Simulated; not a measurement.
**Field-gradient calculation, with input and output: NbAs**

NbAs (Cc, 4 atoms in the cell), computed with DFT, LDA, PAW with the program's default frozen-core files, scalar-relativistic, no spin polarisation.

The structure derives from an entry of the Crystallography Open Database. It belongs to a series of runs on one base structure; here: equal xy, yz and zx shear strains of -1 %, PAW files. Figures and captions count atoms from 1; the log counts them from 0 in places.

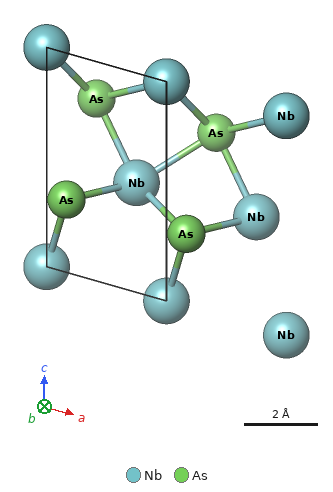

Figure 1. The structure as given in the input (ball-and-stick view of the reduced cell, repeated 2 × 1 × 1, along the b axis). An atom can appear more than once, as a periodic image.

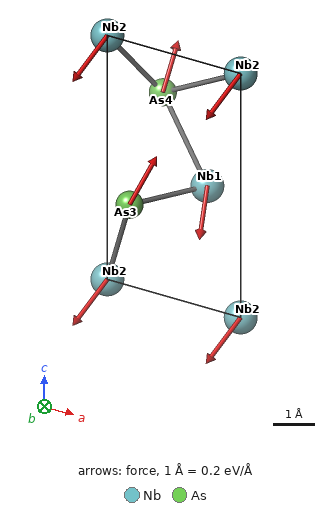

Figure 2. Forces on the atoms as red arrows (ball-and-stick view of the reduced cell, along the b axis; atoms are numbered from 1 in the order of the input). The largest act on Nb1, Nb2 (0.29 eV/Å); As3, As4 (0.28 eV/Å). The geometry is not a stationary point of this energy.

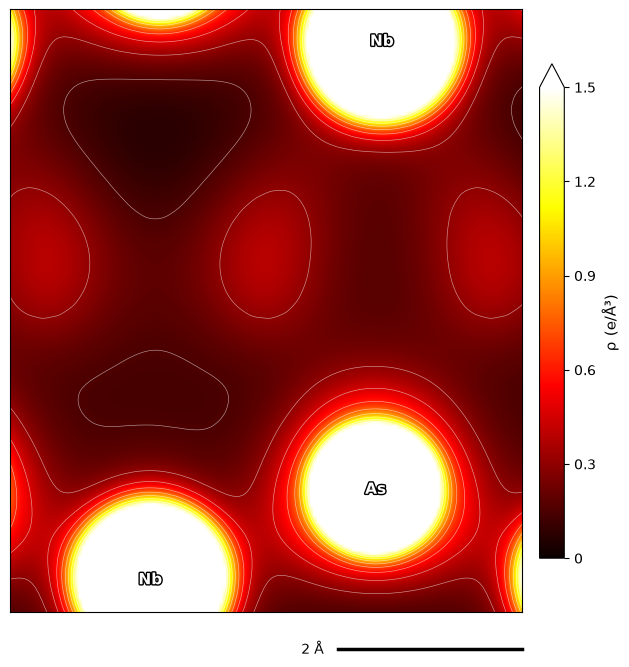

Figure 3. Valence electron density on the (010) plane of the conventional cell. Atoms in the plane: Nb and As. Nb–As (2.63 Å): ρ is about 0.4 e/Å³ halfway. Away from the nuclei the density in this plane falls to 0.07 e/Å³ at its lowest. In a PAW calculation such maps are meaningful between the atoms, not at the nuclei.

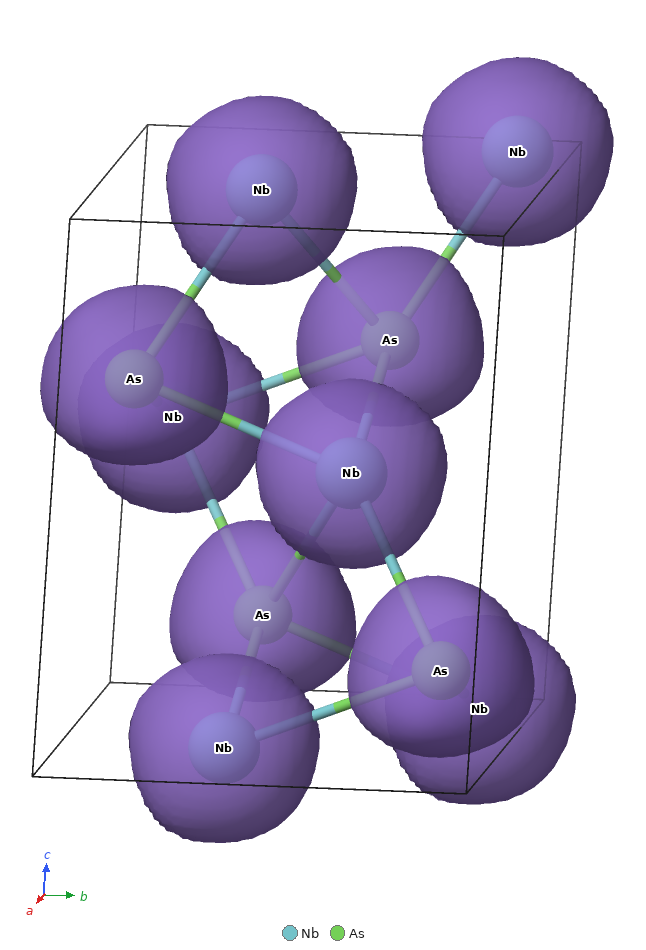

Figure 4. Isosurface of the valence electron density at 0.5 e/Å³ (purple), seen slightly off an axis. Sticks mark near contacts. The outline is the cell set on symmetry axes. At this value the density breaks into separate islands; it holds about 75 % of the electrons treated as valence (semicore included). It is pinched off along the Nb–As (2.58 Å) and Nb–As (2.63 Å) contacts. On the grid the lowest density along these lines, outside the cores, is 0.43 e/Å³ (Nb–As, 2.58 Å) and 0.4 e/Å³ (Nb–As, 2.63 Å).

The input and output of the run follow.

**Input**
```yaml
crystal:
  lattice:
    - [-1.76367925, 1.70527925, 5.84]
    - [1.70527925, -1.76367925, 5.84]
    - [1.74642075, 1.74642075, -5.8572585]
  atoms:
    - { symbol: Nb, position: [0.75, 0.75, 0.0] }
    - { symbol: Nb, position: [0.5, 0.0, 0.5] }
    - { symbol: As, position: [0.166, 0.166, 0.0] }
    - { symbol: As, position: [0.916, 0.416, 0.5] }
kpoints:
  mp_grid: { grid: [15, 15, 15] }
scf:
  occupations: { method: fermi_dirac, width: 0.08 }
hamiltonian:
  xc: lda
  pseudopotentials: { kind: paw }
output:
  forces: true
  stress: true
  eigenvalues: true
  efg: { contact_densities: true }
  write_density: true
  write_potential: true
  elf: true
  volumetric_format: npy
```

Command:
```bash
dft run input.yaml --threads 1 --pin off --max-ram 4096MiB --backend cpu --events-out ev --progress --plain --runs-dir out
```

**What the program printed**
```
basis.fft_grid_basis auto: the FFT boxes are laid along the combinations [[1, -1, 0], [0, 1, 0], [1, 0, 1]] of the cell's own vectors, 4.906, 6.334 and 3.452 Å long. The dense box has 36×45×24 points. Along the cell's own vectors, as sized, it would have 45×45×45, 2.34 times as many. Of the 2 symmetry operations that the crystal satisfies within crystal.symmetry.tolerance (time reversal apart; of a slab, those that keep its plane) the dense box along the cell's own vectors carries 2, and the one as laid loses 1 of those. basis.fft_grid_basis: typed keeps the cell's own vectors: state it where this run's energies or levels are differenced outside the engine with another run's, or held beside a run that keeps those vectors. Those combinations have planes normal to reciprocal vector 3, as the cell's own vectors have. Each planar average written beside output.write_density, output.write_potential has a row for each plane of the box: 24. The volumetric files lie along those combinations, not along the cell's own vectors: a cube or XSF file states them, and fields.json those of NumPy files.
Nb: output.efg is read without spin–orbit coupling, which moves field gradients at and beside such atoms by some per cent and up to a factor of two; PAW files take it under magnetization.noncollinear and magnetization.spin_orbit
Engine: dft, aarch64-unknown-linux-gnu
Pseudopotentials: kind: paw
Pseudopotential: Nb, paw, valence charge 13, recommended cutoff 420 eV (normal), Nb.paw
Pseudopotential: As, paw, valence charge 15, recommended cutoff 420 eV (normal), As.paw
Functional definition: SPW92
  exchange = slater_x
  correlation = pw_c
Crystal: 4 atoms, lattice volume = 69.574 Å³
Basis set: ecut = 420 eV, 1383 PW (Γ), FFT grids on a1−a2, a2, a1+a3
Bands: 34, of which v1, the nominal top of the filled ones, is band 28 counted from 1 (27 counted from 0)
Symmetry: 2 space group operations
Space group: Cc (ITA 9), of the structure as read, at distance tolerance 4.1e-5 Å
k-points: 904 of 3375 (time reversal used)
Non-local potential: Nb, projectors of the file, l = 0: 3, l = 1: 2, l = 2: 2, l = 3: 1
Non-local potential: As, projectors of the file, l = 0: 2, l = 1: 2, l = 2: 3, l = 3: 1
PAW form: soft (Blöchl's): semilocal exchange-correlation on the pseudo side does not see the compensation charge
PAW frozen core: Nb, regenerated for the run's functional, and the local potential with it (the file was generated under x = pbe(κ = 0.804, μ = 0.2195149727645171), c = pbe(β = 0.06672455060314922))
PAW frozen core: As, regenerated for the run's functional, and the local potential with it (the file was generated under x = pbe(κ = 0.804, μ = 0.2195149727645171), c = pbe(β = 0.06672455060314922))
PAW one-centre angular grid: Nb, 590 points (default); XC on 64 Gauss nodes
PAW one-centre angular grid: As, 590 points (default); XC on 64 Gauss nodes
Initial density: superposition of atomic densities (neutral atoms: chi_scale 0, normalization atom), corrected by the library's trained network
Initial wavefunctions: pseudopotential atomic-orbital guess
Functional: x = slater, c = lda
SCF iter   1: F=—  HF=-18435.588061 eV  |F-HF|=—  |Δ(HF+E_count)|=         —  Δρ=1.04e-2  dr2=5.38e-2  ethr=1.77e-3  ⟨swp⟩=5.5  Hψ=122827  notcnv=0
preconditioner: auto → Kerker (q_TF=auto, 2.631 Å⁻¹)  [metal: Δε(μ)=0.004 eV  Ē_g=6.957 eV  σ=0.080 eV  W_gap=0.01  n_scr=24 (ndim 8)  ℏωp=19.9 eV  f_vac=0.000  D(μ)=0.61/eV (n_scr^D=2)]
SCF iter   2: F=—  HF=-18435.578108 eV  |F-HF|=—  |Δ(HF+E_count)|=   9.95e-3  Δρ=5.82e-3  dr2=1.71e-2  ethr=9.60e-5  ⟨swp⟩=1.0  Hψ=37968  notcnv=0
SCF iter   3: F=—  HF=-18435.573967 eV  |F-HF|=—  |Δ(HF+E_count)|=   4.14e-3  Δρ=6.71e-4  dr2=2.98e-4  ethr=3.05e-5  ⟨swp⟩=2.0  Hψ=39156  notcnv=0
SCF iter   4: F=—  HF=-18435.573866 eV  |F-HF|=—  |Δ(HF+E_count)|=   1.00e-4  Δρ=1.26e-4  dr2=1.41e-5  ethr=5.32e-7  ⟨swp⟩=2.0  Hψ=54147  notcnv=0
SCF iter   5: F=—  HF=-18435.573841 eV  |F-HF|=—  |Δ(HF+E_count)|=   2.50e-5  Δρ=8.36e-5  dr2=5.75e-6  ethr=2.52e-8  ⟨swp⟩=2.0  Hψ=53325  notcnv=0
SCF iter   6: F=—  HF=-18435.573840 eV  |F-HF|=—  |Δ(HF+E_count)|=   1.50e-6  Δρ=3.06e-5  dr2=8.97e-7  ethr=1.03e-8  ⟨swp⟩=2.6  Hψ=54748  notcnv=0
SCF iter   7: F=-18435.573840 eV  HF=-18435.573840 eV  |F-HF|=1.58e-8  |Δ(HF+E_count)|=   3.16e-7  Δρ=6.15e-6  dr2=3.83e-8  ethr=1.79e-10  ⟨swp⟩=6.3  Hψ=197867  notcnv=0
SCF 1 converged in 7 iterations: F = -18435.573840 eV  dr2 = 3.83e-8
  greatest PAW one-centre occupation: 0.999 electrons in one spin orbital (limit 2), on the As atom at site 2 (counted from 0), in its partial waves of l = 2
SCF converged after 7 iterations
Free energy (F): -18435.573840 eV
Harris-Foulkes:  -18435.573840 eV  (|F-HF|=1.58e-8)
Internal energy: -18435.558825 eV  (E = F + TS)
E sigma→0 (E₀):  -18435.566332 eV
Entropy (-TS):   -0.015014 eV (-3.754 meV/atom)
Fermi energy:    15.992144 eV
--- Per-component energies (eV) ---
  E_band       = -500.950799
  E_kinetic    = 1000.489702
  E_local      = -4360.000567  (includes V_loc(G=0)·N_el)
  E_nonlocal   = -1081.102959
  E_hartree    = 2148.920713
  E_xc         = -509.368663
  E_vxc        = -587.923276  (∫ρ·V_xc dr)
  E_paw        = -9439.256494  (= ΣΔE_a)
  E_vpaw       = 229.742981  (= ΣTr[D̂ρ^β])
  E_aug_tail   = 0.000027  (compensation charges beyond the density's cutoff)
  E_ewald      = -6200.242434
  E_core_change = 5.001849  (= ΣΔE_core)
  E_smearing   = -0.015014  (= −TS)
  E_closure    = 0.000000  (closes the sum)
  Σ components = -18435.573840   (vs F -18435.573840, Δ=0.00e0)
--- Forces (eV/Å), atoms counted from 1 ---
  atom   1  Nb    -0.03784482     0.10280285    -0.27186974
  atom   2  Nb     0.10280285    -0.03784482    -0.27186974
  atom   3  As    -0.06366277    -0.00129549     0.27186180
  atom   4  As    -0.00129549    -0.06366277     0.27186180
  max |Σ_I F_I| component: 1.59e-5 eV/Å
--- Stress (GPa, compression-positive) ---
       -5.980292       1.677939       1.385425
        1.677939      -5.980292       1.385425
        1.385425       1.385425      -4.464157
  P = ⅓ Tr σ = -5.4749 GPa (-54.749 kbar)
--- PAW observables at the nuclei: V_zz in 10²¹ V/m², potentials from the cell's mean, atoms counted from 1 ---
  atom   1  Nb V_zz =    +2.422225   η = 0.6470   by run symmetry: allowed
            electrostatic potential = -6142.095064 V   contact ρ = 538562.423440 e/Å³
  atom   2  Nb V_zz =    +2.422225   η = 0.6470   by run symmetry: allowed
            electrostatic potential = -6142.095064 V   contact ρ = 538562.423440 e/Å³
  atom   3  As V_zz =    +2.538432   η = 0.8361   by run symmetry: allowed
            electrostatic potential = -4522.664676 V   contact ρ = 234341.529904 e/Å³
  atom   4  As V_zz =    +2.538432   η = 0.8361   by run symmetry: allowed
            electrostatic potential = -4522.664676 V   contact ρ = 234341.529904 e/Å³
--- Band table (eV; the first three rows and the last of 904) ---
  k-point 0: bands = ["-38.9643", "-38.9354", "-19.5804", "-19.5798", "-19.5629", "-19.5595", "-19.5573", "-19.5560", "-19.5509", "-19.5494", "-19.5493", "-19.5475", "-15.2423", "-15.1285", "-15.1264", "-14.9702", "-14.9700", "-14.9230", "2.7528", "5.0132", "9.8162", "13.1936", "13.7133", "13.7782", "13.9794", "14.3383", "14.5700", "14.6710", "16.7245", "17.2952", "18.3997", "18.9532", "19.0474", "19.6846"]
  k-point 1: bands = ["-38.9629", "-38.9347", "-19.5802", "-19.5801", "-19.5626", "-19.5593", "-19.5580", "-19.5569", "-19.5508", "-19.5493", "-19.5486", "-19.5470", "-15.2373", "-15.1374", "-15.1335", "-14.9798", "-14.9762", "-14.9221", "2.8635", "5.0450", "9.8872", "12.9500", "13.6431", "13.7927", "13.8611", "14.1473", "14.6659", "14.7590", "16.5655", "17.1133", "18.3648", "18.8336", "19.0988", "19.5585"]
  k-point 2: bands = ["-38.9590", "-38.9329", "-19.5813", "-19.5790", "-19.5618", "-19.5605", "-19.5588", "-19.5585", "-19.5500", "-19.5490", "-19.5471", "-19.5459", "-15.2252", "-15.1622", "-15.1511", "-15.0045", "-14.9935", "-14.9219", "3.1772", "5.1225", "10.1193", "12.4267", "13.1777", "13.3366", "13.5407", "14.2987", "14.9337", "15.0543", "16.2834", "16.6218", "18.4209", "18.4455", "19.3933", "19.5415"]
  k-point 903: bands = ["-38.9495", "-38.9492", "-19.5818", "-19.5817", "-19.5603", "-19.5602", "-19.5571", "-19.5569", "-19.5500", "-19.5498", "-19.5476", "-19.5475", "-15.1485", "-15.1342", "-15.0849", "-15.0811", "-14.9687", "-14.9603", "3.7160", "3.7304", "11.9631", "12.0351", "13.1023", "13.3207", "13.4005", "13.7446", "15.2178", "15.5375", "16.8595", "17.3137", "17.7932", "17.9316", "19.1132", "19.1772"]
```

**File v_z.tsv**
```
# z_ang	v_es[eV]	v_tot[eV]
# format = dft-planar-average/11
# xc	lda
# density_cutoff_ev	1680
# datasets	Nb=:simpson_from_first_knot:soft:shift=-1634310	As=:simpson_from_first_knot:soft:shift=-2667139
# lattice	-1.763679250	1.705279250	5.840000000
# lattice	1.705279250	-1.763679250	5.840000000
# lattice	1.746420750	1.746420750	-5.857258500
# sites	4
# site	41	-0.043800000	-0.043800000	8.760000000
# site	41	-0.008629250	1.725850000	-0.008629250
# site	33	-0.009694400	-0.009694400	1.938880000
# site	33	-0.032923650	1.701555600	4.850250750
0.000000	8.934494e0	-3.110146e0
0.264862	8.912259e0	-3.128976e0
0.529724	8.816233e0	-3.214576e0
0.794586	8.612570e0	-3.399149e0
1.059448	8.339699e0	-3.647143e0
1.324309	8.103103e0	-3.861582e0
1.589171	8.009945e0	-3.946059e0
1.854033	8.104193e0	-3.861715e0
2.118895	8.341633e0	-3.647342e0
2.383757	8.614878e0	-3.399329e0
2.648619	8.818297e0	-3.214687e0
2.913481	8.913479e0	-3.129019e0
3.178343	8.934494e0	-3.110146e0
3.443205	8.912259e0	-3.128976e0
3.708066	8.816233e0	-3.214576e0
3.972928	8.612570e0	-3.399149e0
4.237790	8.339699e0	-3.647143e0
4.502652	8.103103e0	-3.861582e0
4.767514	8.009945e0	-3.946059e0
5.032376	8.104193e0	-3.861715e0
5.297238	8.341633e0	-3.647342e0
5.562100	8.614878e0	-3.399329e0
5.826962	8.818297e0	-3.214687e0
6.091823	8.913479e0	-3.129019e0
```

**Summary**

| quantity | value |
| --- | --- |
| outcome | converged |
| space group (tolerance 0.01 Å) | Cc (9) |
| electrons treated | 56 |
| free energy | −18435.5738 eV |
| Fermi energy | 15.992 eV |
| pressure | −5.47 GPa |
| field gradient V_zz (10²¹ V/m²) | Nb 2.42, Nb 2.42, As 2.54, As 2.54 |
| largest force (length of the vector) | 0.293 eV/Å |
| hardware | 1 thread of Arm Neoverse V2, 112 GiB of memory available, shared host |
| wall time | 4.8 min |
| peak memory | 1.6 GiB |

**Notes**

Warnings of the run: the field gradients leave out spin–orbit coupling. The cell is under a tension of 5.5 GPa at this level, so it is not at its equilibrium volume.
